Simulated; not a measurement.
## SiC (P6_3mc): mode 15 E2 against volume, fitted and tested on a withheld row

System: SiC (P6_3mc), 4 C and 4 Si in the cell. From the study “SiC (P6_3mc): zone-centre modes under pressure”.

Method: DFT LDA, scalar-relativistic, plane waves, PAW; PAW set soft_1. Settings shared by all rows: cutoff 420 eV, 9×9×4 k-mesh. These are harmonic frequencies at zero temperature: anharmonic shifts, linewidths and thermal expansion are left out. The PAW files were made for PBE; the program adapts parts of them to the functional of the run, but their partial waves stay those of PBE, an approximation that was not tested in this session. Only the zone centre was solved, so an instability at another wavevector cannot show here.

Without the LO-TO term; each mode is tracked from rest by its pattern, and modes that stay within 0.3 cm⁻¹ of each other stand once; the 10 lowest of 14 levels; shape and atoms are relaxed in each cell where symmetry leaves them free.

Computed values, one withheld:

```
volume (Å³/atom)  mode 15 E2 (cm⁻¹)
          9.1249              888.3
          9.3277              865.0
          9.5305              842.8
          9.7333              821.3
           9.936              800.7
          10.037              790.7
          10.139                  ?
          10.342              761.8
          10.544              743.6
          10.747              726.0
```

What mode 15 E2 should the row at volume = 10.139 Å³/atom hold? Fit a suitable law to the other rows.

**Law.** A mode obeys ln ω = const − γ ln V where its Grüneisen parameter γ is constant; over this range γ drifts, so a cubic in u = ln(V/10.037) is fitted. In symbols, ln ω = c0 + c1 u + c2 u² + c3 u³, with mode 15 E2 in cm⁻¹.

**Fit.** Least squares on 9 rows gives c0 = 6.67295, c1 = -1.2397, c2 = -0.15998 and c3 = 0.39343.

```
volume (Å³/atom)    ln ω  computed     fit  computed − fit
          9.1249  6.7893     888.3  888.26            0.04
          9.3277  6.7627     865.0  865.06           -0.06
          9.5305  6.7367     842.8  842.74            0.06
          9.7333  6.7109     821.3  821.29            0.01
           9.936  6.6855     800.7  800.69            0.01
          10.037  6.6729     790.7  790.72           -0.02
          10.342  6.6357     761.8  761.82           -0.02
          10.544  6.6115     743.6  743.61           -0.01
          10.747  6.5876     726.0  726.03           -0.03
```

At u = 0 the slope gives γ = −c1 = 1.24, and γ changes by −2 c2 = 0.32 per unit of ln V.

**Prediction.** At volume = 10.139 Å³/atom, the fit gives ln ω = 6.6604, so the law predicts 780.86 cm⁻¹. The computed value is 780.9 cm⁻¹, within one unit of its last digit of the prediction. The row lies between fitted rows, so this is an interpolation.

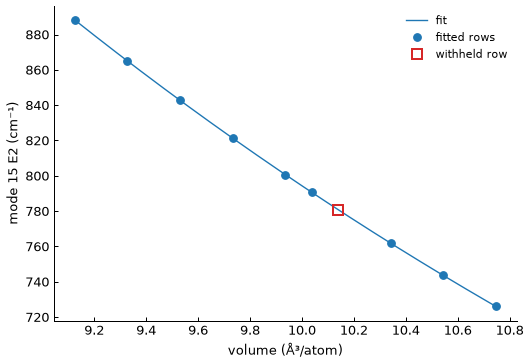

The rows, the fitted law and the withheld row.

Wall times in the study that this comes from, which may hold more runs than are used here (LDA, SiC, 8 atoms, k-mesh 9×9×4, cutoff 420 eV), all on 8 threads of Arm Neoverse V1, shared host:

| run | runs | wall time |
| --- | --- | --- |
| cell relaxation | 11 | 5 to 7 s each |
| DFPT phonons | 10 | 43 to 52 s each |

[Logs are printed without paths, hosts, clocks, repeated set-up lines and the standing remarks that a program may print on its own settings, such as how far it seeks lower states.]

[Hosts, paths, dates, database ids (printed as entryN), source tags and the programs' standing remarks are cut or masked in the printed files.]
